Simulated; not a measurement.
## Molecular dynamics of CH$_{4}$F$_{2}$O$_{2}$Sn (part 1 of 2)

CH$_{4}$F$_{2}$O$_{2}$Sn, computed with RKS r2SCAN/def2-SVP.

The geometry comes from this level: PBE0-D4/def2-TZVP.

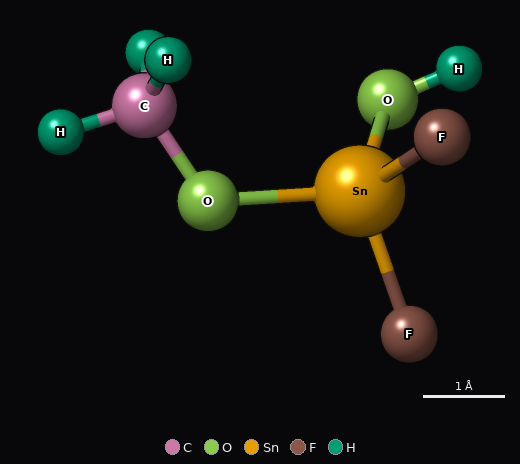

The input geometry (ball-and-stick view, seen at a tilt). Sticks mark near contacts. Bond lengths as drawn: C–H 1.09 Å, C–O 1.42 Å, F–Sn 1.89 to 1.90 Å, H–O 0.96 Å and O–Sn 1.92 to 1.93 Å.

## Input
```yaml
crystal:
  periodic: [false, false, false]
  atoms:
    - {symbol: C, position_ang: [-0.221377, -1.747878, 0.213839]}
    - {symbol: O, position_ang: [-0.437262, -0.567080, 0.972632]}
    - {symbol: Sn, position_ang: [-0.145828, 1.165053, 0.197914]}
    - {symbol: O, position_ang: [1.600525, 1.320797, -0.610311]}
    - {symbol: F, position_ang: [-1.437463, 1.593098, -1.131453]}
    - {symbol: F, position_ang: [-0.398146, 2.433919, 1.575782]}
    - {symbol: H, position_ang: [-0.359752, -2.589842, 0.894606]}
    - {symbol: H, position_ang: [-0.942263, -1.842793, -0.604627]}
    - {symbol: H, position_ang: [0.792608, -1.797302, -0.195913]}
    - {symbol: H, position_ang: [1.632160, 1.980825, -1.309573]}
basis:
  gaussian: {orbitals: def2-SVP}
hamiltonian: {xc: {name: r2SCAN}}
md: {timestep: 2 fs, n_steps: 20, ensemble: nvt_nose_hoover, temperature: 500, initial_velocities: maxwell_boltzmann, seed: 530}
```

Machine: 2 CPU threads, shared host.

Run as:
```bash
dft run in.yaml --threads 2 --pin off --events-out ev --progress --plain --max-ram 32768MiB --backend cpu
```

## Output
```
Functional definition: r2SCAN
  name "r2SCAN"
  cite "Furness, Kaplan, Ning, Perdew & Sun, J. Phys. Chem. Lett. 11, 8208 (2020) doi:10.1021/acs.jpclett.0c02405"
  cite "Furness, Kaplan, Ning, Perdew & Sun, J. Phys. Chem. Lett. 11, 9248 (2020) doi:10.1021/acs.jpclett.0c03077"
  parent r2scan
  parameter k0 = 0.174
  parameter k1 = 0.065
  parameter a1 = 4.9479
  exchange = r2scan_x(k0 = k0, k1 = k1, a1 = a1)
  correlation = r2scan_c
1263 factors; their error is unknown
mean field evaluation 1: about -16438.8930 eV, gradient 8.3e1 eV
mean field evaluation 2: about -16400.2779 eV, gradient 1.6e2 eV
mean field evaluation 4: about -16451.4513 eV, gradient 1.3e1 eV
mean field evaluation 8: about -16451.7378 eV, gradient 1.3e-1 eV
mean field evaluation 16: about -16451.6985 eV, gradient 2.7e-4 eV
mean field -16451.69854711 eV, -604.5887702444 hartree, gradient 1.8e-5 eV, S^2 0.000000; 0 other end points of the search recorded, 0 dependent functions left out
the calculation of the forces begins
reference -16451.69856012 eV, -604.5887707228 hartree; 33, 33 occupied and 83, 83 virtual orbitals, 1263 factors
md step     0: t =     0.00 fs  T =   500.0 K  F+E_penalty+E_count = -16451.69854711 eV  E_kin = 0.517040 eV  conserved = -16451.18150711 eV  (30 SCF iters)
these checks for a lower state are left out or cut short: starts, cluster_reference, orbital_swaps, neighbouring_geometries, increment
1263 factors; their error is unknown
mean field -16451.59889669 eV, -604.5851081589 hartree, gradient 1.9e-5 eV, S^2 0.000000; 0 other end points of the search recorded, 0 dependent functions left out
[... from here on the field's lines of each further geometry are left out, up to the last ...]
md step     1: t =     2.00 fs  T =   416.0 K  F+E_penalty+E_count = -16451.59889669 eV  E_kin = 0.430177 eV  conserved = -16451.16872680 eV  (31 SCF iters)
md step     2: t =     4.00 fs  T =   299.2 K  F+E_penalty+E_count = -16451.47723524 eV  E_kin = 0.309446 eV  conserved = -16451.16785117 eV  (32 SCF iters)
md step     3: t =     6.00 fs  T =   209.3 K  F+E_penalty+E_count = -16451.38049493 eV  E_kin = 0.216449 eV  conserved = -16451.16422777 eV  (30 SCF iters)
md step     4: t =     8.00 fs  T =   199.8 K  F+E_penalty+E_count = -16451.36617629 eV  E_kin = 0.206636 eV  conserved = -16451.15991699 eV  (31 SCF iters)
md step     5: t =    10.00 fs  T =   283.4 K  F+E_penalty+E_count = -16451.46688793 eV  E_kin = 0.293022 eV  conserved = -16451.17459358 eV  (30 SCF iters)
md step     6: t =    12.00 fs  T =   344.8 K  F+E_penalty+E_count = -16451.52398213 eV  E_kin = 0.356542 eV  conserved = -16451.16873581 eV  (30 SCF iters)
md step     7: t =    14.00 fs  T =   377.1 K  F+E_penalty+E_count = -16451.56266838 eV  E_kin = 0.389981 eV  conserved = -16451.17473109 eV  (31 SCF iters)
md step     8: t =    16.00 fs  T =   355.4 K  F+E_penalty+E_count = -16451.53524857 eV  E_kin = 0.367477 eV  conserved = -16451.17065322 eV  (31 SCF iters)
md step     9: t =    18.00 fs  T =   313.2 K  F+E_penalty+E_count = -16451.48620797 eV  E_kin = 0.323854 eV  conserved = -16451.16608304 eV  (31 SCF iters)
md step    10: t =    20.00 fs  T =   297.2 K  F+E_penalty+E_count = -16451.47468078 eV  E_kin = 0.307313 eV  conserved = -16451.17196698 eV  (31 SCF iters)
md step    11: t =    22.00 fs  T =   290.1 K  F+E_penalty+E_count = -16451.45693457 eV  E_kin = 0.299981 eV  conserved = -16451.16249096 eV  (31 SCF iters)
md step    12: t =    24.00 fs  T =   327.9 K  F+E_penalty+E_count = -16451.50558341 eV  E_kin = 0.339060 eV  conserved = -16451.17315999 eV  (31 SCF iters)
md step    13: t =    26.00 fs  T =   341.1 K  F+E_penalty+E_count = -16451.51525133 eV  E_kin = 0.352730 eV  conserved = -16451.17044835 eV  (31 SCF iters)
md step    14: t =    28.00 fs  T =   336.4 K  F+E_penalty+E_count = -16451.50582224 eV  E_kin = 0.347815 eV  conserved = -16451.16733803 eV  (31 SCF iters)
md step    15: t =    30.00 fs  T =   325.8 K  F+E_penalty+E_count = -16451.50459529 eV  E_kin = 0.336913 eV  conserved = -16451.17848211 eV  (32 SCF iters)
md step    16: t =    32.00 fs  T =   232.8 K  F+E_penalty+E_count = -16451.39177469 eV  E_kin = 0.240769 eV  conserved = -16451.16313392 eV  (32 SCF iters)
md step    17: t =    34.00 fs  T =   164.2 K  F+E_penalty+E_count = -16451.32622415 eV  E_kin = 0.169829 eV  conserved = -16451.16955803 eV  (32 SCF iters)
md step    18: t =    36.00 fs  T =   117.3 K  F+E_penalty+E_count = -16451.27319430 eV  E_kin = 0.121254 eV  conserved = -16451.16591929 eV  (32 SCF iters)
md step    19: t =    38.00 fs  T =   112.4 K  F+E_penalty+E_count = -16451.26165502 eV  E_kin = 0.116200 eV  conserved = -16451.16017729 eV  (31 SCF iters)
the calculation of the forces begins
reference -16451.36124203 eV, -604.5763745116 hartree; 33, 33 occupied and 83, 83 virtual orbitals, 1263 factors
1263 factors; their error is unknown
mean field evaluation 192: about -16451.4069 eV, gradient 4.6e-2 eV
mean field -16451.36122888 eV, -604.5763740281 hartree, gradient 1.4e-5 eV, S^2 0.000000; 1 other end points of the search recorded, 0 dependent functions left out
the calculation of the forces begins
reference -16451.36124203 eV, -604.5763745116 hartree; 33, 33 occupied and 83, 83 virtual orbitals, 1263 factors
md step    20: t =    40.00 fs  T =   197.2 K  F+E_penalty+E_count = -16451.36122888 eV  E_kin = 0.203953 eV  conserved = -16451.17311215 eV  (30 SCF iters)
```

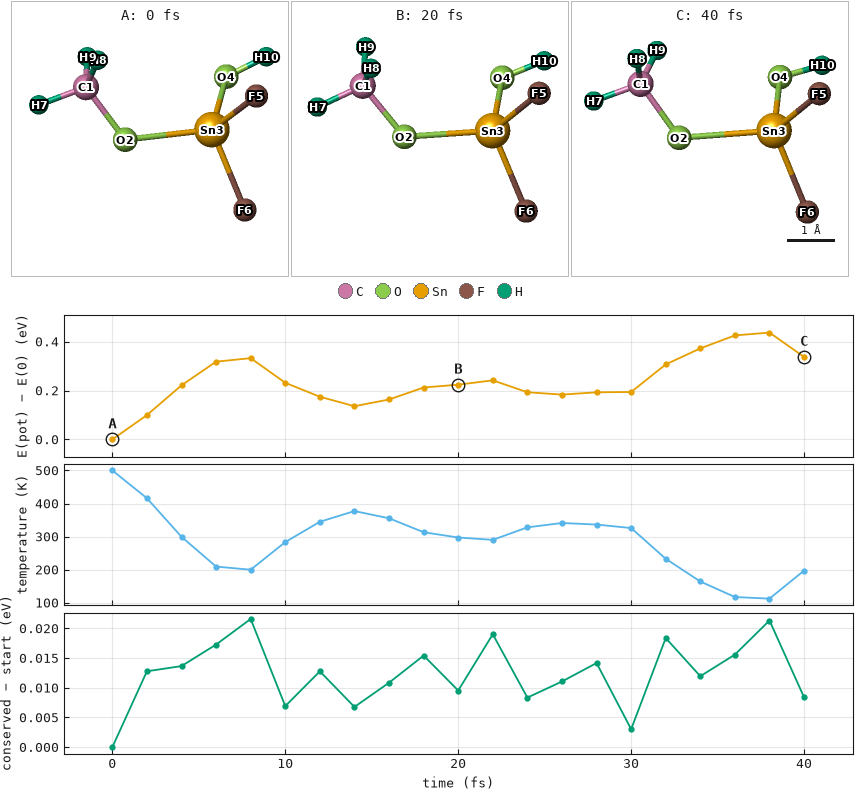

Frames of the molecular dynamics (ball-and-stick, seen at a tilt) above the curves, on which the letters mark them. The trajectory kept here has 21 frames over 40 fs. The temperature starts at 500 K, ranges from 112 to 500 K and averages 249 K over the second half. The potential energy ends 0.337 eV above its first value. The conserved quantity stays within 0.022 eV. After an unweighted best fit of the last frame on the first, the root-mean-square displacement is 0.23 Å, and H8 has moved furthest (0.39 Å).

```
Total energy: -16451.36124203 eV, -604.5763745116 hartree
Atom 0 at    -0.107423    -1.873839     0.201549 Å, force    -0.233584     0.466818     0.057447 eV/Å
Atom 1 at    -0.360005    -0.702071     0.988934 Å, force    -0.775264     1.198953    -0.667418 eV/Å
Atom 2 at    -0.211324     1.196850     0.185609 Å, force     1.869973    -1.452448     1.422512 eV/Å
Atom 3 at     1.677521     1.200809    -0.527816 Å, force    -1.018708    -0.296372     0.421018 eV/Å
Atom 4 at    -1.434038     1.625970    -1.208751 Å, force    -0.518931     0.251396    -0.354871 eV/Å
Atom 5 at    -0.230663     2.515760     1.642758 Å, force    -0.280274    -0.675963    -0.798701 eV/Å
Atom 6 at     0.077729    -2.662906     0.944110 Å, force     0.273334    -0.099119    -0.062173 eV/Å
Atom 7 at    -0.896139    -2.277785    -0.491081 Å, force    -0.109292     0.742445     0.535992 eV/Å
Atom 8 at     0.760410    -1.663486    -0.410637 Å, force     0.777230    -0.461017    -0.361942 eV/Å
Atom 9 at     1.866754     1.996273    -1.035931 Å, force     0.015516     0.325307    -0.191865 eV/Å
Dipole moment:     0.090265    -0.186945    -0.371477 e Å
```

## Trajectory as extended XYZ (Å, eV, eV/Å), 21 frames, from step=0 to step=20
```
10
Properties=species:S:1:pos:R:3:forces:R:3 step=0 time_fs=0.0 energy=-16451.69855 temperature=500.0
C    -0.2214   -1.7479    0.2138   -0.0407   0.2423   0.1420
O    -0.4373   -0.5671    0.9726   -0.1368  -0.6398   0.4314
Sn   -0.1458    1.1651    0.1979    0.0559   0.0020  -0.1074
O     1.6005    1.3208   -0.6103    0.7250  -0.2075  -0.0713
F    -1.4375    1.5931   -1.1315   -0.5262   0.1804  -0.5360
F    -0.3981    2.4339    1.5758   -0.1227   0.5592   0.6121
H    -0.3598   -2.5898    0.8946   -0.0365  -0.2733   0.1727
H    -0.9423   -1.8428   -0.6046   -0.2116  -0.0691  -0.2597
H     0.7926   -1.7973   -0.1959    0.3047  -0.0452  -0.1366
H     1.6322    1.9808   -1.3096   -0.0112   0.2511  -0.2473
10
Properties=species:S:1:pos:R:3:forces:R:3 step=1 time_fs=2.0 energy=-16451.59890 temperature=416.0
C    -0.2351   -1.7480    0.2152    2.3305   0.5265  -0.2091
O    -0.4208   -0.5612    0.9568   -0.6946  -0.8276   0.6969
Sn   -0.1482    1.1654    0.2002   -0.2749   0.1803  -0.5670
O     1.5918    1.3125   -0.5984    0.9666  -0.0765  -0.2924
F    -1.4415    1.5954   -1.1424   -0.3376   0.1230  -0.3189
F    -0.3855    2.4318    1.5719   -0.1714   0.7112   0.7951
H    -0.2751   -2.5733    0.9056   -0.4473  -0.6810   0.5433
H    -0.9216   -1.8917   -0.6150   -0.4329   0.0100  -0.3440
H     0.8412   -1.7700   -0.1520   -0.9434  -0.1264  -0.1503
H     1.6349    1.9784   -1.2945    0.0050   0.1604  -0.1535
10
Properties=species:S:1:pos:R:3:forces:R:3 step=2 time_fs=4.0 energy=-16451.47723 temperature=299.2
C    -0.2414   -1.7464    0.2159    2.8086  -0.4197   0.0240
O    -0.4060   -0.5573    0.9426   -1.1403  -0.9483   0.9366
Sn   -0.1507    1.1659    0.2022   -0.5899   0.3898  -0.9765
O     1.5854    1.3040   -0.5872    1.1972   0.3264  -0.7825
F    -1.4461    1.5980   -1.1539   -0.1441   0.0625  -0.0949
F    -0.3731    2.4311    1.5696   -0.2098   0.8214   0.9294
H    -0.2076   -2.5829    0.9374   -0.7244   0.0159  -0.0635
H    -0.9175   -1.9401   -0.6385   -0.0853   0.2028   0.2640
H     0.8536   -1.7476   -0.1139   -1.1024  -0.2386  -0.4659
H     1.6379    1.9821   -1.2853   -0.0097  -0.2122   0.2292
10
Properties=species:S:1:pos:R:3:forces:R:3 step=3 time_fs=6.0 energy=-16451.38050 temperature=209.3
C    -0.2386   -1.7461    0.2167    1.9565  -1.2857   0.3689
O    -0.3939   -0.5557    0.9306   -1.4130  -0.9514   1.1427
Sn   -0.1533    1.1664    0.2040   -0.8417   0.5695  -1.2892
O     1.5818    1.2962   -0.5778    1.2923   0.2381  -0.7311
F    -1.4511    1.6007   -1.1657    0.0418   0.0064   0.1188
F    -0.3612    2.4321    1.5693   -0.2342   0.8765   0.9969
H    -0.1678   -2.5918    0.9668   -0.8936   0.5566  -0.5715
H    -0.9167   -1.9809   -0.6519    0.1939   0.4040   0.7786
H     0.8238   -1.7343   -0.0936   -0.1270  -0.3168  -0.9153
H     1.6405    1.9777   -1.2673    0.0248  -0.0972   0.1010
10
Properties=species:S:1:pos:R:3:forces:R:3 step=4 time_fs=8.0 energy=-16451.36618 temperature=199.8
C    -0.2296   -1.7500    0.2186    0.8444  -1.2559   0.5888
O    -0.3853   -0.5564    0.9215   -1.4635  -0.8955   1.2540
Sn   -0.1562    1.1671    0.2053   -0.9999   0.6871  -1.4927
O     1.5814    1.2891   -0.5703    1.2575  -0.1257  -0.3729
F    -1.4560    1.6034   -1.1772    0.2068  -0.0409   0.3095
F    -0.3498    2.4349    1.5709   -0.2460   0.8693   0.9910
H    -0.1623   -2.5795    0.9742   -0.7927   0.3628  -0.4306
H    -0.9085   -2.0061   -0.6355    0.0076   0.4431   0.6503
H     0.7892   -1.7331   -0.1083    1.0955  -0.3318  -1.2049
H     1.6440    1.9695   -1.2454    0.0904   0.2875  -0.2924
10
Properties=species:S:1:pos:R:3:forces:R:3 step=5 time_fs=10.0 energy=-16451.46689 temperature=283.4
C    -0.2178   -1.7580    0.2225    1.4290  -0.3192   0.0744
O    -0.3802   -0.5593    0.9153   -1.2948  -0.8674   1.2302
Sn   -0.1595    1.1681    0.2062   -1.0569   0.7561  -1.6007
O     1.5840    1.2816   -0.5636    1.2105   0.0584  -0.5372
F    -1.4605    1.6060   -1.1881    0.3411  -0.0785   0.4707
F    -0.3388    2.4395    1.5746   -0.2497   0.7988   0.9151
H    -0.1871   -2.5532    0.9652   -0.4315  -0.4287   0.2687
H    -0.9000   -2.0144   -0.5942   -0.5554   0.3063  -0.0219
H     0.7965   -1.7446   -0.1692    0.5259  -0.3342  -0.6843
H     1.6510    1.9724   -1.2348    0.0820   0.1083  -0.1150
```

Time and hardware: the run behind this (10 atoms in its input) took 67 s on 2 threads of AMD EPYC 7R13. The machine was shared with other jobs. The program was a development build.
